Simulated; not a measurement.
# V_C (−2) in a 54-atom cell of SiC (F-43m), part 2 of 2

One charge state (−2) of a vacancy in SiC (F-43m), run in a cell of 54 host atoms with 1 C taken out.

Plane-wave PAW DFT, r2SCAN; relaxation and single points of a defect supercell at fixed charge in a uniform background.

So far: The starting structure; Relaxing the atoms, r2SCAN.

## Step 2: Relaxing the atoms, r2SCAN (continued)

Level of this step: plane-wave PAW DFT, r2SCAN; relaxation of all atoms of a defect supercell at fixed charge in a uniform background; PAW set soft_1.

Relaxation path:

```csv
step,energy less that of the first step (eV),largest force component (eV/Å)
1,0.0000,2.0133
2,-1.3972,1.2848
3,-1.9290,0.3146
4,-1.9726,0.1725
5,-1.9802,0.1461
6,-1.9865,0.0937
7,-1.9940,0.1596
8,-2.0122,0.2007
9,-2.0309,0.1673
10,-2.0219,0.2220
11,-2.0442,0.0481
12,-2.0446,0.0438
13,-2.0451,0.0119
```

Relaxation step 10 was tried and not accepted.

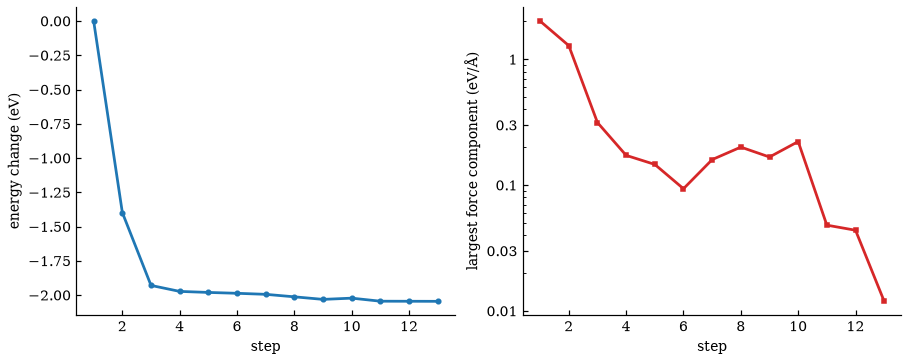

Energy and largest force along the relaxation.

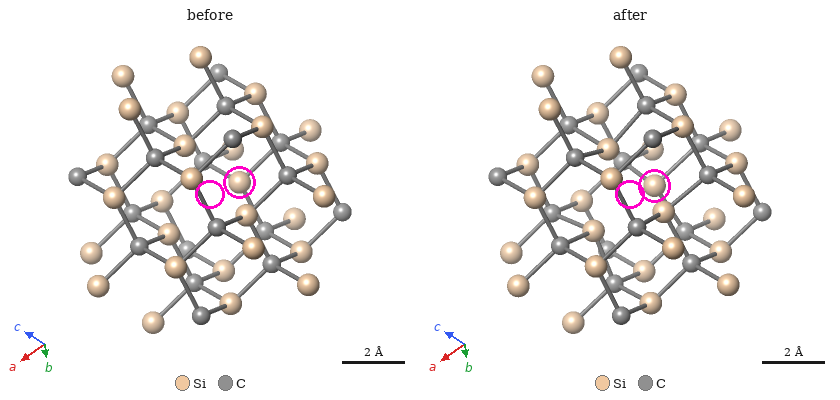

Before and after: the atoms that start within 5 Å of the centre. Si27, which moves most, is ringed if it is among them. A ring with no atom in it marks the empty centre.

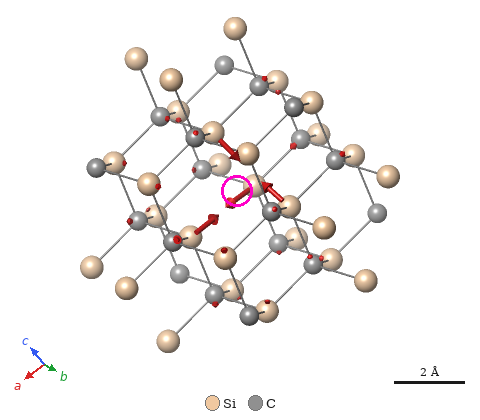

Displacements in the relaxation from the typed sites near the centre, exaggerated, the mean shift taken out; the longest in the cell stands for 0.23 Å. A ring marks the centre wherever it is empty.

The atoms that moved most (Å, from the sites as typed, ahead of the random displacement, the mean shift of all atoms taken out):

```csv
atom,dx,dy,dz,length
Si27,0.034,0.162,0.162,0.231
Si44,-0.006,-0.141,-0.141,0.200
Si32,-0.024,0.098,-0.117,0.154
Si28,-0.024,-0.117,0.098,0.154
C45,-0.020,-0.030,-0.030,0.047
C10,-0.012,0.026,0.026,0.039
C43,-0.024,-0.011,0.017,0.031
C39,-0.024,0.017,-0.011,0.031
```

The largest force component ends at 0.0119 eV/Å, within the tolerance of 0.02 eV/Å. The energy fell by 2.05 eV, counted from the randomly displaced start.

Neighbours of the ideal centre at the end:

```csv
atom,distance (Å)
Si27,1.680
Si44,1.733
Si28,1.751
Si32,1.752
C10,3.041
C45,3.041
C24,3.063
C31,3.064
C22,3.093
C26,3.093
C29,3.099
C33,3.100
C12,3.105
C16,3.105
C39,3.110
C43,3.110
```

## Step 3: Single point

This run also reports how far each state near the gap is spread, and the spin density at the nuclei.

The input, qm2_M2.point/input.yaml:

```yaml
crystal:
  checkpoint: "../qm2_M2.relax.run"
  host: checkpoint
total_charge: -2
basis:
  ecutwfc: 500
  xc_grid: 2
hamiltonian:
  xc: r2scan
  pseudopotentials: { kind: paw, paw: { folder: soft_1 } }
kpoints:
  mp_grid: { grid: [2, 2, 2], shift: [0.5, 0.5, 0.5] }
magnetization:
  spin_polarized: true
  initial_magnetization: 2
  spin_locking: { lock_magnetization: hard }
scf:
  occupations: { method: fixed }
  max_iter: 100
output:
  forces: true
  eigenvalues: true
  charged_corrections:
    epsilon: 7.06
    static_epsilon: 10.43
    defect_position: [0.416667, 0.416667, 0.416667]
  eigenstates: { localisation: true }
  populations: true
  efg: {}
checkpoint:
  read: "../qm2_M2.relax.run"
  write: "../qm2_M2.point.run"
  compress: false
  write_wavefunctions: false
  write_every: 100000
```

On the command line:

```bash
> dft run input.yaml --threads 4 --pin off --max-ram 7536MiB --backend cpu --events-out ev --progress --plain --runs-dir out
```

Numbers of over 12 decimals in the logs are rounded to 6 here.

Output:

```text
[...]
Warning: at least one further symmetry operation maps every atom of the structure, as the run holds it, onto an atom to within 4.03e-5 (fractional), and is not used: no operation is sought that the atoms, as the run holds them, miss by more than 2.00e-5, [...]
[...]
crystal.checkpoint: the structure is that of <dir>, a `relax` run, at its step 13: its result, under r2scan at a charge of -2 e; 53 atoms read, 0 with a starting moment; crystal.structure_sha256 for this input is
[...]
Crystal: 53 atoms, lattice volume = 558.142 Å³
Basis set: ecut = 500 eV, 14163 PW (Γ), exchange–correlation on 144×144×144 points (8 copies of the dense FFT grid, shifted against one another)
Bands: 161, of which v1, the nominal top of the filled ones, is band 107 counted from 1 (106 counted from 0)
Symmetry: 1 space group operations
[...]
k-points: 4 of 8 (time reversal used)
[...]
Stability of the state it starts from, as read at its close in the collinear treatment: not read, because the mixer in use, unlike msr1, does not test its closes by its own steps (another_mixer); its run was given moments
Starting moments: Σ|m| = 2 μB on 53 of 53 sites; this step starts from the density that it was given
[...]
SCF iter   1: F=—  HF=-23786.498595 eV  |F-HF|=—  |Δ(HF+E_count)|=         —  Δρ=3.54e-7 (↑3.54e-7 ↓3.31e-7)  dr2=2.29e-9  dr2_τ=9.32e-12  dr2_m=1.78e-11  M=2.000 μB ∫|m|=2.097 μB  β_m=1.20  ethr=3.37e-12  ⟨swp⟩=3.5  Hψ=3038  notcnv=0
[...]
SCF iter   2: F=-23786.498595 eV  HF=-23786.498595 eV  |F-HF|=4.62e-10  |Δ(HF+E_count)|=  4.77e-10  Δρ=2.59e-7 (↑2.59e-7 ↓2.53e-7)  dr2=1.24e-9  dr2_τ=5.17e-12  dr2_m=1.70e-12  M=2.000 μB ∫|m|=2.097 μB  ethr=1.07e-12  ⟨swp⟩=2.0  Hψ=1968  notcnv=0
SCF 1 converged in 2 iterations: F = -23786.498595 eV  dr2 = 1.24e-9
[...]
this state was not tested for a lower state beside it, because the mixer in use, unlike msr1, does not test its closes by its own steps (another_mixer; see scf.mixing.algorithm and scf.lower_state_search)
SCF converged after 2 iterations
Magnetization: 2.0000 μB (108.0000 up, 106.0000 down)
Absolute magnetization: 2.1002 μB (∫|ρ↑−ρ↓|, with the PAW one-centre terms)
[...]
Per-site moments (μB) at R_I (Å): [(0.000398086, 0.777919), (-0.000777486, 0.777919), (0.00408798, 0.770029), [... 50 left out ...]
Free energy (F): -23786.498595 eV
[...]
Internal energy: -23786.498595 eV  (E = F + TS)
E sigma→0 (E₀):  -23786.498595 eV
Fermi energy:    11.366489 (↑ 11.372454, ↓ 11.199405) eV
[...]
--- Forces (eV/Å), atoms counted from 1 ---
  atom   1  Si    -0.00292936    -0.00414315    -0.00457227
  atom   2  C      0.00088968    -0.00066357     0.00024682
  [... 7 atoms left out ...]
  atom  10  C     -0.00366775     0.00152912     0.00107933
  [... 11 atoms left out ...]
  atom  22  C     -0.00022600    -0.00256976     0.00282226
  [... 1 atom left out ...]
  atom  24  C     -0.00101774     0.00406570    -0.00293092
  [... 1 atom left out ...]
  atom  26  C      0.00030873     0.00285502    -0.00144494
  atom  27  Si     0.00183599    -0.01196758    -0.00872540
  atom  28  Si    -0.00321482    -0.00114238     0.00580528
  [... 2 atoms left out ...]
  atom  31  C     -0.00180630    -0.00256454     0.00423152
  atom  32  Si    -0.00356875     0.00421584    -0.00143649
  [... 11 atoms left out ...]
  atom  44  Si     0.00927320     0.00629253     0.00605520
  atom  45  C      0.00114380     0.00063460     0.00133044
  [... 8 atoms left out ...]
  max |Σ_I F_I| component: 2.58e-3 eV/Å
--- PAW observables at the nuclei: V_zz in 10²¹ V/m², potentials from the cell's mean, atoms counted from 1 ---
  [... 18 lines on atoms farther from the defect left out ...]
  atom  10  C  V_zz =    +0.808771   η = 0.2348   by run symmetry: allowed
            electrostatic potential = -418.368434 V   contact ρ = 865.904219 e/Å³   contact ρ_s (e/Å³): all electrons +0.554718, valence +0.567222
  [... 22 lines on atoms farther from the defect left out ...]
  atom  22  C  V_zz =    -0.254465   η = 0.4238   by run symmetry: allowed
[...]
atom  24  C  V_zz =    +0.417300   η = 0.4454   by run symmetry: allowed
[...]
atom  26  C  V_zz =    -0.254075   η = 0.4243   by run symmetry: allowed
[...]
atom  27  Si V_zz =    +1.110086   η = 0.3944   by run symmetry: allowed
[...]
atom  28  Si V_zz =    -1.510258   η = 0.7665   by run symmetry: allowed
[...]
atom  31  C  V_zz =    +0.417376   η = 0.4456   by run symmetry: allowed
[...]
atom  32  Si V_zz =    -1.511500   η = 0.7667   by run symmetry: allowed
[...]
atom  44  Si V_zz =    +1.745587   η = 0.8733   by run symmetry: allowed
[...]
atom  45  C  V_zz =    +0.811602   η = 0.1879   by run symmetry: allowed
[...]
--- Charged-cell corrections in eV (Makov–Payne, q = -2.000 e, ε = 7.060 of the electrons, 10.430 with the ions) ---
[...]
E_corr1          = +1.430985  (monopole, q²α_M/2εL)
  F Makov-Payne    = n/a  (the rows are of the electrons' constant alone; dft place-levels tells what screens the charge)
[...]
--- Band table (eV; the first three rows and the last of 8) ---
[...]
[... further k-points left out ...]
--- Löwdin populations: 53 sites ---
  site symbol       q [e]    m [muB]
     0     Si      2.9761     0.0024
     1      C      4.9894    -0.0001
  [... 7 atoms left out ...]
     9      C      4.9626     0.0628
  [... 11 atoms left out ...]
    21      C      4.9797     0.0332
  [... 1 atom left out ...]
    23      C      4.9651     0.0667
  [... 1 atom left out ...]
    25      C      4.9797     0.0331
    26     Si      3.4231     0.3019
    27     Si      3.4277     0.3064
  [... 2 atoms left out ...]
    30      C      4.9650     0.0667
    31     Si      3.4277     0.3064
  [... 11 atoms left out ...]
    43     Si      3.4240     0.2898
    44      C      4.9581     0.0510
  [... 8 atoms left out ...]
  spilling = 0.010945 (of n_electrons = 214.000000)
```

Wall time 60 s (4 threads of Intel Xeon Platinum 8175M at 2.50GHz (Skylake/Cascade Lake), shared host); peak memory 2.7 GiB; 3.7 min of CPU time.

States next to the filling edge at the first k-point, on the run's own zero (eigenstates.tsv). The participation number counts the atoms that a state is spread over, of 53; bands count from 0.

```csv
spin,band,energy (eV),occupation,participation,largest share on,share
down,100,8.411,1.00,33.9,C31,0.05
down,101,8.578,1.00,30.7,C53,0.07
down,102,8.637,1.00,27.8,C10,0.08
down,103,8.988,1.00,35.1,C10,0.04
down,104,9.004,1.00,34.1,C10,0.05
down,105,11.199,1.00,13.2,Si27,0.16
down,106,11.960,0.00,44.5,Si27,0.06
down,107,12.102,0.00,48.8,Si13,0.03
down,108,12.127,0.00,35.5,Si44,0.09
down,109,12.438,0.00,27.5,Si27,0.12
down,110,12.511,0.00,16.2,Si28,0.14
up,102,8.586,1.00,29.1,C10,0.08
up,103,8.945,1.00,34.2,C41,0.04
up,104,8.965,1.00,34.3,C6,0.04
up,105,10.890,1.00,11.3,Si27,0.21
up,106,11.270,1.00,10.3,Si44,0.23
up,107,11.373,1.00,10.1,Si32,0.18
up,108,11.908,0.00,43.6,Si28,0.05
up,109,11.985,0.00,47.7,Si44,0.04
up,110,12.238,0.00,46.9,Si27,0.04
up,111,12.714,0.00,47.8,Si28,0.04
up,112,12.776,0.00,49.3,Si44,0.04
```

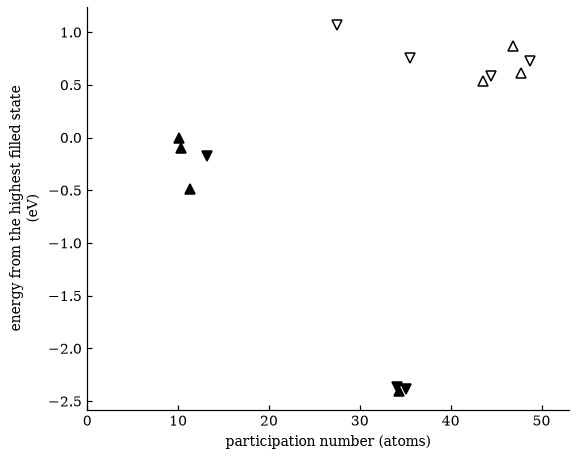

States next to the filling edge at the first k-point: energy against spread. Filled marks are occupied, open marks empty; triangles up and down are the spins.

Under r2SCAN at the first k-point of a 2×2×2 shifted mesh, the highest filled state is spin up, spread over 10 of 53 atoms, and the lowest empty one, 0.54 eV above it, is spin up, spread over 44 of 53 atoms.

Löwdin populations of the atoms near the centre, and their excess over far atoms of the same element, which can also hold differences between inequivalent host sites (the log counts sites from 0):

```csv
atom,distance from the centre (Å),electrons,excess
Si27,1.68,3.423,0.446
Si44,1.73,3.424,0.447
Si28,1.75,3.428,0.451
Si32,1.75,3.428,0.451
C10,3.04,4.963,-0.026
C45,3.04,4.958,-0.031
C24,3.06,4.965,-0.024
C31,3.06,4.965,-0.024
```

The largest moments in the atoms' spheres: Si32 0.07, Si28 0.07, Si27 0.07, Si44 0.07, C24 0.05, C31 0.05 μB.

Contact couplings A = (2/3) μ0 ge μB gN μN ρs / (2S h), for each element's most abundant magnetic isotope:

```csv
atom,isotope,distance from the centre (Å),contact spin density (e/Å³),A (MHz)
Si27,29Si,1.68,2.80,-184.5
Si32,29Si,1.75,2.73,-179.6
Si28,29Si,1.75,2.73,-179.6
Si44,29Si,1.73,2.63,-173.1
C10,13C,3.04,0.555,46.2
C45,13C,3.04,0.432,36.0
C24,13C,3.06,0.383,31.9
C31,13C,3.06,0.383,31.9
Si9,29Si,4.74,0.386,-25.4
Si19,29Si,4.75,0.296,-19.5
```

From the caveats of place-levels on the r2SCAN run of this state at a 2×2×2 shifted mesh, each cut to its opening words:

- charge −2 (2 μB): it parts from the run that its charge is read beside by 2 carriers, of which the mean alone is read, by its potential at epsilon 7.06, taken for that of held [...]
- charge −2 (2 μB): its alignment with the host at atomic sites is doubtful: the mean over the far sites moves by +0.1377 eV from their farther parts to their nearer, more than [...]
- charge −2 (2 μB): flagged: stability check not made

## Step 4: Results

| Property | Result |
| --- | --- |
| charge | −2 |
| total moment | 2.00 μB, locked in the input |
| energy over the lowest state of this charge, uncorrected | 0.21 eV |
| energy gained in the first finished relaxation of this state as set up | 2.05 eV, from the randomly displaced start |
| largest displacement from the ideal sites | 0.23 Å |
| atoms nearest to the centre | Si 1.68, Si 1.73, Si 1.75, Si 1.75, C 3.04, C 3.04, C 3.06, C 3.06, C 3.09, C 3.09, C 3.10, C 3.10 Å |
| highest filled state at the first k-point | spin up, spread over 10 of 53 atoms |
| lowest empty state at the first k-point | 0.54 eV above it, spin up, spread over 44 of 53 atoms |

At charge −2 the cell relaxes by 2.05 eV from its start (a figure that depends in part on that start) in its first finished relaxation; after the last one (r2SCAN) atoms stand up to 0.23 Å from the ideal sites; at the first k-point the highest filled state is spread over 10 of 53 atoms and the lowest empty one lies 0.54 eV above it. place-levels (r2SCAN) holds charge −2 at 0 μB (lowest) and 2 μB (0.18 eV over the lowest), and puts (0/−2) at 2.16 eV (with band filling) above the valence top, with a gap of 1.71 eV. Another run of this charge, with another spin or start, lies 0.21 eV lower under r2SCAN at a 2×2×2 shifted mesh, so this is not the ground state. The energy fell by 2.045 eV from the randomly displaced start; against the sites as typed, Si27 ends farthest off, by 0.23 Å, once the mean shift is taken out. Limits: r2SCAN makes the gap too small and tends to spread out bound carriers.

[Logs are printed without paths, hosts, clocks, repeated set-up lines and the standing remarks that a program may print on its own settings, such as how far it seeks lower states.]

[Hosts, paths, dates, database ids (printed as entryN), source tags and the programs' standing remarks are cut or masked in the printed files.]

[A defect's name tells the site on which it was built; relaxed atoms can leave that site.]

[For some hosts the program warned that the k-mesh of the response run may be too coarse for force constants and the static dielectric constant; such warnings are not shown here.]
